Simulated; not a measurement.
# Electron–phonon scattering in TePd (P6_3/mmc)

The plan: relax TePd (P6_3/mmc), check its phonons, and, if the lattice is stable, compute its Eliashberg function and ρ(T).

Method: DFT PBEsol, scalar-relativistic, plane waves, PAW; PAW set soft_1.

The experiments to compare with:

“PdTe a 4.5K Type II BCS Superconductor” (2014, arxiv:1411.1181) reports for PdTe, by low-temperature heat capacity fit (polycrystalline, solid-state reaction at 750 C): Sommerfeld coefficient γ (normal-state electronic specific heat coefficient) 6.01 mJ/(mol K²).

### 1. Starting point

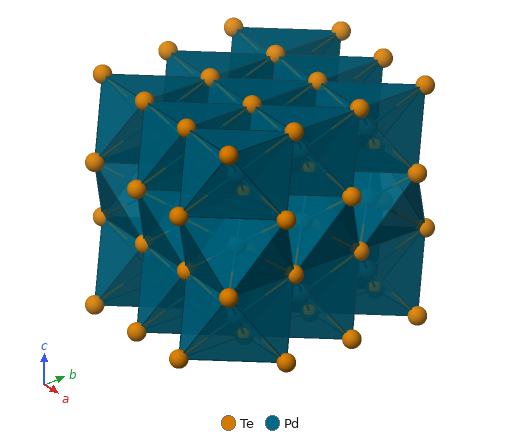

The starting structure, seen slightly off an axis (tellurium orange, palladium blue). 2×2×1 cells are drawn. Some periodic images of atoms are drawn too.

### 2. Relaxation

The structure is brought to rest under this functional.

Input file input.yaml:

```yaml
crystal:
  lattice:
    - [4.1521, 0.0, 0.0]
    - [-2.07605, 3.5958240791, 0.0]
    - [0.0, 0.0, 5.6719]
  atoms:
    - { symbol: Te, position: [0.3333333333, 0.6666666667, 0.25] }
    - { symbol: Te, position: [0.6666666667, 0.3333333333, 0.75] }
    - { symbol: Pd, position: [0.0, 0.0, 0.0] }
    - { symbol: Pd, position: [0.0, 0.0, 0.5] }
kpoints:
  mp_grid: { grid: [9, 9, 6] }
hamiltonian:
  xc: pbesol
  pseudopotentials: { kind: paw, paw: { folder: soft_1 }, xc_functional: pbe }
scf:
  occupations: { method: gaussian, width: 0.1 }
output:
  forces: true
  stress: true
  eigenvalues: true
relax:
  adjacent_minimum: "off"
  f_tol: 0.005
  max_steps: 80
  cell: { stress_tol: 0.05 }
```

Launch:

```sh
$ dft run input.yaml --threads 16 --pin off --max-ram 92160MiB --backend cuda --events-out ev --progress --plain --runs-dir out --max-vram 78GiB
```

Numbers of over 12 decimals in the logs are rounded to 6 here.

The log of the run:

```text
Engine: dft, aarch64-unknown-linux-gnu
Pseudopotentials: kind: paw
Pseudopotential: Te, paw, valence charge 16, recommended cutoff 420 eV (normal), soft_1/Te.paw
Pseudopotential: Pd, paw, valence charge 18, recommended cutoff 420 eV (normal), soft_1/Pd.paw
Functional definition: PBEsol
  exchange = pbesol_x
  correlation = pbesol_c
[...]
Crystal: 4 atoms, lattice volume = 84.683 Å³
Basis set: ecut = 420 eV, 1645 PW (Γ), exchange–correlation on 60×60×80 points (8 copies of the dense FFT grid, shifted against one another)
Bands: 41, of which v1, the nominal top of the filled ones, is band 34 counted from 1 (33 counted from 0)
Symmetry: 24 space group operations
Space group: P63/mmc (ITA 194), of the structure as read, at distance tolerance 4.4e-5 Å
k-points: 48 of 486
Non-local potential: Te, projectors of the file, l = 0: 2, l = 1: 2, l = 2: 2, l = 3: 1
Non-local potential: Pd, projectors of the file, l = 0: 2, l = 1: 2, l = 2: 2, l = 3: 1
PAW form: soft (Blöchl's): semilocal exchange-correlation on the pseudo side does not see the compensation charge
PAW frozen core: Te, regenerated for the run's functional, and the local potential with it (the file was generated under x = pbe(κ = 0.804, μ = 0.219515), c = pbe(β = 0.066725))
PAW frozen core: Pd, regenerated for the run's functional, and the local potential with it (the file was generated under x = pbe(κ = 0.804, μ = 0.219515), c = pbe(β = 0.066725))
PAW one-centre angular grid: Te, 590 points (default); XC on 64 Gauss nodes
PAW one-centre angular grid: Pd, 590 points (default); XC on 64 Gauss nodes
Initial density: superposition of atomic densities (chi_scale 0.1, normalization cell, long waves kept (reshape's long-wave potential 0.00 eV rms))
Initial wavefunctions: pseudopotential atomic-orbital guess
[...]
Functional: x = pbesol(κ = 0.804, μ = 0.123457), c = pbesol(β = 0.046)
SCF iter   1: F=—  HF=-27622.814973 eV  |F-HF|=—  |Δ(HF+E_count)|=         —  Δρ=1.47e-1  dr2=2.67e1  ethr=3.10e-3  ⟨swp⟩=9.5  Hψ=9351  notcnv=0
preconditioner: auto → Kerker (q_TF=auto, 2.630 Å⁻¹)  [metal: Δε(μ)=0.019 eV  Ē_g=8.099 eV  σ=0.100 eV  W_gap=0.11  n_scr=22 (ndim 8)  ℏωp=22.8 eV  f_vac=0.009  D(μ)=3.42/eV (n_scr^D=22)]
SCF iter   2: F=—  HF=-27619.069322 eV  |F-HF|=—  |Δ(HF+E_count)|=    3.75e0  Δρ=6.01e-2  dr2=5.11e0  ethr=3.10e-3  ⟨swp⟩=3.0  Hψ=4448  notcnv=0  defer=48
[...]
SCF iter   9: F=-27618.125084 eV  HF=-27618.125084 eV  |F-HF|=2.18e-9  |Δ(HF+E_count)|=   1.59e-7  Δρ=5.47e-6  dr2=2.71e-8  ethr=1.47e-10  ⟨swp⟩=10.7  Hψ=9531  notcnv=0
SCF 1 converged in 9 iterations: F = -27618.125084 eV  dr2 = 2.71e-8
  greatest PAW one-centre occupation: 0.999 electrons in one spin orbital (limit 2), on the Pd atom at site 3 (counted from 0), in its partial waves of l = 0
relax step   1: F+E_penalty+E_count = -27618.12508368 eV  Δ(F+E_penalty+E_count) = +0.000e0 eV  max|allowed force component| = 3.932e-17 eV/Å  Δτ_max = 0.0000 Å  P = -0.896 GPa  Ω = 84.683 Å³  (9 SCF iters, dr2 threshold 1.00e-7 eV, accepted)
[...]
Crystal: 4 atoms, lattice volume = 82.939 Å³
Basis set: ecut = 420 eV, 1615 PW (Γ), exchange–correlation on 60×60×80 points (8 copies of the dense FFT grid, shifted against one another)
[...]
iter 1 solved again at ethr=8.37e-6 eV; its pass at ethr=3.10e-3 eV (dr2=5.69e-3 eV) is discarded
SCF iter   1: F=—  HF=-27618.125445 eV  |F-HF|=—  |Δ(HF+E_count)|=         —  Δρ=2.26e-3  dr2=5.68e-3  ethr=8.37e-6  ⟨swp⟩=2.0  Hψ=10938  notcnv=0
preconditioner: auto → LDOS  [metal: Δε(μ)=0.005 eV  Ē_g=8.828 eV  σ=0.100 eV  W_gap=0.03  n_scr=22 (ndim 8)  ℏωp=23.1 eV  f_vac=0.016  D(μ)=2.37/eV (n_scr^D=22)  β→1.0]
SCF iter   2: F=—  HF=-27618.124781 eV  |F-HF|=—  |Δ(HF+E_count)|=   6.63e-4  Δρ=9.86e-4  dr2=5.56e-4  ethr=8.35e-6  ⟨swp⟩=2.0  Hψ=2559  notcnv=0
[...]
SCF iter   5: F=-27618.124724 eV  HF=-27618.124724 eV  |F-HF|=1.44e-7  |Δ(HF+E_count)|=   2.10e-6  Δρ=1.42e-5  dr2=1.51e-7  ethr=5.88e-10  ⟨swp⟩=5.5  Hψ=9850  notcnv=0
SCF 2 converged in 5 iterations: F = -27618.124724 eV  dr2 = 1.51e-7
  greatest PAW one-centre occupation: 0.999 electrons in one spin orbital (limit 2), on the Pd atom at site 2 (counted from 0), in its partial waves of l = 0
relax step   2: F+E_penalty+E_count = -27618.12472389 eV  Δ(F+E_penalty+E_count) = +3.598e-4 eV  max|allowed force component| = 3.701e-17 eV/Å  Δτ_max = 0.0000 Å  P = +1.515 GPa  Ω = 82.939 Å³  energy of the carried Pulay correction = +4.750e-4 eV  (5 SCF iters, dr2 threshold 4.00e-7 eV, rejected (line search))
[...]
Crystal: 4 atoms, lattice volume = 84.060 Å³
[...]
iter 1 solved again at ethr=3.78e-6 eV; its pass at ethr=3.10e-3 eV (dr2=2.57e-3 eV) is discarded
[...]
SCF iter   7: F=-27618.129279 eV  HF=-27618.129279 eV  |F-HF|=7.28e-12  |Δ(HF+E_count)|=  9.90e-10  Δρ=1.73e-7  dr2=2.07e-11  ethr=1.00e-12  ⟨swp⟩=5.0  Hψ=10790  notcnv=0
SCF 3 converged in 7 iterations: F = -27618.129279 eV  dr2 = 2.07e-11
relax step   3: F+E_penalty+E_count = -27618.12927861 eV  Δ(F+E_penalty+E_count) = -4.195e-3 eV  max|allowed force component| = 1.318e-16 eV/Å  Δτ_max = 0.0000 Å  P = -0.082 GPa  Ω = 84.060 Å³  energy of the carried Pulay correction = +1.686e-4 eV  (7 SCF iters, accepted)
[...]
relax step   4: F+E_penalty+E_count = -27618.12951172 eV  Δ(F+E_penalty+E_count) = -2.331e-4 eV  max|allowed force component| = 3.585e-17 eV/Å  Δτ_max = 0.0000 Å  P = +0.021 GPa  Ω = 83.980 Å³  energy of the carried Pulay correction = +1.904e-4 eV  (4 SCF iters, dr2 threshold 2.16e-7 eV, accepted)
[...]
iter 1 solved again at ethr=1.12e-7 eV; its pass at ethr=3.10e-3 eV (dr2=7.61e-5 eV) is discarded
SCF iter   1: F=—  HF=-27618.128972 eV  |F-HF|=—  |Δ(HF+E_count)|=         —  Δρ=1.60e-5  dr2=3.81e-8  ethr=1.12e-7  ⟨swp⟩=3.0  Hψ=13691  notcnv=0
[...]
SCF iter   2: F=—  HF=-27618.129301 eV  |F-HF|=—  |Δ(HF+E_count)|=   3.29e-4  Δρ=2.99e-6  dr2=4.53e-9  ethr=5.61e-11  ⟨swp⟩=3.0  Hψ=3971  notcnv=0
SCF iter   3: F=—  HF=-27618.129301 eV  |F-HF|=—  |Δ(HF+E_count)|=   3.03e-9  Δρ=7.81e-7  dr2=3.91e-10  ethr=6.66e-12  ⟨swp⟩=2.0  Hψ=3214  notcnv=0
SCF iter   4: F=-27618.129301 eV  HF=-27618.129301 eV  |F-HF|=1.09e-11  |Δ(HF+E_count)|=  1.64e-10  Δρ=1.76e-7  dr2=1.41e-11  ethr=1.00e-12  ⟨swp⟩=8.2  Hψ=9739  notcnv=0
SCF 5 converged in 4 iterations: F = -27618.129301 eV  dr2 = 1.41e-11
relax step   5: F+E_penalty+E_count = -27618.12930149 eV  Δ(F+E_penalty+E_count) = +2.102e-4 eV  max|allowed force component| = 2.776e-17 eV/Å  Δτ_max = 0.0000 Å  P = +0.023 GPa  Ω = 83.980 Å³  stress off target by 2.56e-2 GPa  SCF on the basis re-selected at this cell (its energy is not comparable with the rows above)  (4 SCF iters)
basis re-selected at this cell: Δ(F+E_penalty+E_count) = +2.102e-4 eV, ΔP = +0.002 GPa vs the last step (what re-selecting the basis moved, of the pressure what is left beyond the Pulay correction that the steps carried, after the strain that the cell walked since its last selection, with what the two solves' SCF thresholds leave and, on support functions, any second-order correction that the steps lacked; it is no m [...]
SCF converged after 4 iterations
Free energy (F): -27618.129301 eV
Harris-Foulkes:  -27618.129301 eV  (|F-HF|=1.09e-11)
Internal energy: -27618.117193 eV  (E = F + TS)
E sigma→0 (E₀):  -27618.123247 eV
Entropy (-TS):   -0.012109 eV (-3.027 meV/atom)
Fermi energy:    14.892691 eV
--- Per-component energies (eV) ---
  E_band       = -821.997542
  E_kinetic    = 1246.738418
  E_local      = -7408.781018  (includes V_loc(G=0)·N_el)
  E_nonlocal   = 881.819223
  E_hartree    = 3329.552039
  E_xc         = -520.898901
  E_vxc        = -556.583160  (∫ρ·V_xc dr)
  E_paw        = -16677.146742  (= ΣΔE_a)
  E_vpaw       = -1644.295935  (= ΣTr[D̂ρ^β])
  E_aug_tail   = 0.000608  (compensation charges beyond the density's cutoff)
  E_ewald      = -8470.755493
  E_core_change = 1.354673  (= ΣΔE_core)
  E_smearing   = -0.012109  (= −TS)
  E_closure    = -0.000000  (closes the sum)
  Σ components = -27618.129301   (vs F -27618.129301, Δ=0.00e0)
--- Forces (eV/Å), atoms counted from 1 ---
  atom   1  Te    -0.00000000     0.00000000    -0.00000000
  atom   2  Te     0.00000000    -0.00000000     0.00000000
  atom   3  Pd    -0.00000000     0.00000000     0.00000000
  atom   4  Pd     0.00000000    -0.00000000     0.00000000
  max |Σ_I F_I| component: 1.85e-17 eV/Å
--- Stress (GPa, compression-positive) ---
        0.022043      -0.000000      -0.000000
       -0.000000       0.022043      -0.000000
       -0.000000      -0.000000       0.025629
  P = ⅓ Tr σ = 0.0232 GPa (0.232 kbar)
--- Band table (eV; the first three rows and the last of 48) ---
  k-point 0: bands = [... 30 lower, 13.7825, 13.7825, 14.7324, 15.4421, 16.6969, 16.6969, 17.1372, 18.2349, ... 3 higher]
  k-point 1: bands = [... 30 lower, 14.2504, 14.2504, 14.3179, 14.7592, 16.6044, 16.6044, 17.5425, 18.8104, ... 3 higher]
  k-point 2: bands = [... 30 lower, 13.5347, 13.6092, 15.0436, 15.0436, 16.3069, 16.3069, 18.4170, 19.5772, ... 3 higher]
  k-point 47: bands = [... 30 lower, 12.5770, 12.5770, 12.9358, 12.9358, 17.0643, 17.0643, 20.2796, 20.2796, ... 3 higher]
--- Relaxed structure (4 steps of the walk, 3 accepted, 1 SCFs on fresh bases) ---
  F+E_penalty+E_count = -27618.12930149 eV   max|allowed force component| = 2.776e-17 eV/Å   (the final SCF, on the basis selected at the relaxed cell)
  cell:  # Å, volume = 83.9796 Å³
    - [4.157540, 0.0, 0]
    - [-2.078770, 3.600535, 0]
    - [0, 0, 5.610099]
  atoms:
    - { symbol: Te, position: [0.333333, 0.666667, 0.25] }
    - { symbol: Te, position: [0.666667, 0.333333, 0.75] }
    - { symbol: Pd, position: [0, 0, 0] }
    - { symbol: Pd, position: [0, 0, 0.5] }
```

Run time: 3.7 s. Hardware: 1 × NVIDIA GB200 with 16 threads of Arm Neoverse V2, shared host; peak memory 1.1 GiB; 8.8 s of CPU time.

Relaxation path:

```
step  energy less that of the first step (eV)  largest force component (eV/Å)  pressure (GPa)  volume (Å³)
   1                                   0.0000                          0.0000           -0.90        84.68
   2                                   0.0004                          0.0000            1.51        82.94
   3                                  -0.0042                          0.0000           -0.08        84.06
   4                                  -0.0044                          0.0000            0.02        83.98
  5*                                  -0.0042                          0.0000            0.02        83.98
```

Relaxation steps marked * repeat the geometry before them on a plane-wave basis chosen anew for their cell, so energy and pressure can jump there. Relaxation step 2 was tried and not accepted.

Forces are held to the 24 operations that the run works with; a distortion that breaks them can't arise in this run.

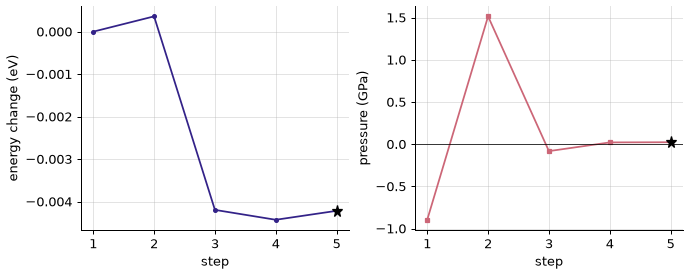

Energy and pressure along the relaxation. Stars mark steps on a basis chosen anew.

```
conventional cell, symmetrised  before  after  change
                         a (Å)   4.152  4.158  +0.1 %
                         b (Å)   4.152  4.158  +0.1 %
                         c (Å)   5.672  5.610  -1.1 %
              volume (Å³/atom)   21.17  20.99  -0.8 %
```

Final coordinates:

```xyz
4
Lattice="4.1575 0.0000 0.0000 -2.0788 3.6005 0.0000 0.0000 0.0000 5.6101" Properties=species:S:1:pos:R:3 pbc="T T T"
Te    0.0000    2.4004    1.4025
Te    2.0788    1.2002    4.2076
Pd    0.0000    0.0000    0.0000
Pd    0.0000    0.0000    2.8050
```

This step gave:

| Item | Value |
| --- | --- |
| pressure | 0.02324 GPa |
| volume per atom | 20.99 Å³/atom |
| metallic on mesh | yes |
| gap on the k-mesh | 0 eV |

The largest force is now zero by symmetry and the largest stress component 0.026 GPa.

### 3. Relaxing tightly for phonons

No force is left; the cell is relaxed once more with another smearing and tight thresholds.

input.yaml, the sections that differ from step 2:

```yaml
crystal:
  lattice:
    - [4.1575401137, 0.0, 0.0]
    - [-2.0787700568, 3.6005353557, 0.0]
    - [0.0, 0.0, 5.6100989874]
  atoms:
    - { symbol: Te, position: [0.3333333333, 0.6666666667, 0.25] }
    - { symbol: Te, position: [0.6666666667, 0.3333333333, 0.75] }
    - { symbol: Pd, position: [0.0, 0.0, 0.0] }
    - { symbol: Pd, position: [0.0, 0.0, 0.5] }
scf:
  occupations: { method: methfessel_paxton, width: 0.2 }
relax:
  adjacent_minimum: "off"
  f_tol: 0.001
  max_steps: 60
  cell: { stress_tol: 0.01 }
# kpoints, hamiltonian, output: as in step 2
```

The log of the run:

```text
[the first part of the log is left out]
  E_aug_tail   = 0.000608  (compensation charges beyond the density's cutoff)
  E_ewald      = -8470.473770
  E_core_change = 1.354673  (= ΣΔE_core)
  E_smearing   = -0.002794  (= −TS)
  E_closure    = 0.000000  (closes the sum)
  Σ components = -27618.124979   (vs F -27618.124979, Δ=0.00e0)
[...]
--- Stress (GPa, compression-positive) ---
        0.000096      -0.000000       0.000000
       -0.000000       0.000096       0.000000
        0.000000       0.000000      -0.000084
  P = ⅓ Tr σ = 0.0000 GPa (0.000 kbar)
--- Band table (eV; the first three rows and the last of 48) ---
[...]
--- Relaxed structure (3 steps of the walk, 3 accepted, 1 SCFs on fresh bases) ---
[...]
cell:  # Å, volume = 83.9918 Å³
    - [4.157195, -2.8865033853224838e-11, 0.0]
    - [-2.078598, 3.600237, 0.0]
    - [0.0, 0.0, 5.611840]
  atoms:
    - { symbol: Te, position: [0.333333, 0.666667, 0.250000] }
    - { symbol: Te, position: [0.666667, 0.333333, 0.75] }
    - { symbol: Pd, position: [0, 0, 0] }
    - { symbol: Pd, position: [0, 0, 0.500000] }
```

Run time: 3.2 s. Hardware: 1 × NVIDIA GB200 with 16 threads; peak memory 1.1 GiB.

Little changed from the start: no atom moved by 0.005 Å and no cell edge by 0.1 %.

This step gave:

```yaml
pressure: 3.58e-5 GPa
volume_per_atom: 21.00 Å³/atom
```

The largest force is now zero by symmetry and the largest stress component 9.6e-5 GPa, small enough for phonons.

(Continued in part 2 of 3.)

[Logs are printed without paths, hosts, clocks, repeated set-up lines and the standing remarks that a program may print on its own settings, such as how far it seeks lower states.]

[Hosts, paths, dates, database ids (printed as entryN), source tags and the programs' standing remarks are cut or masked in the printed files.]
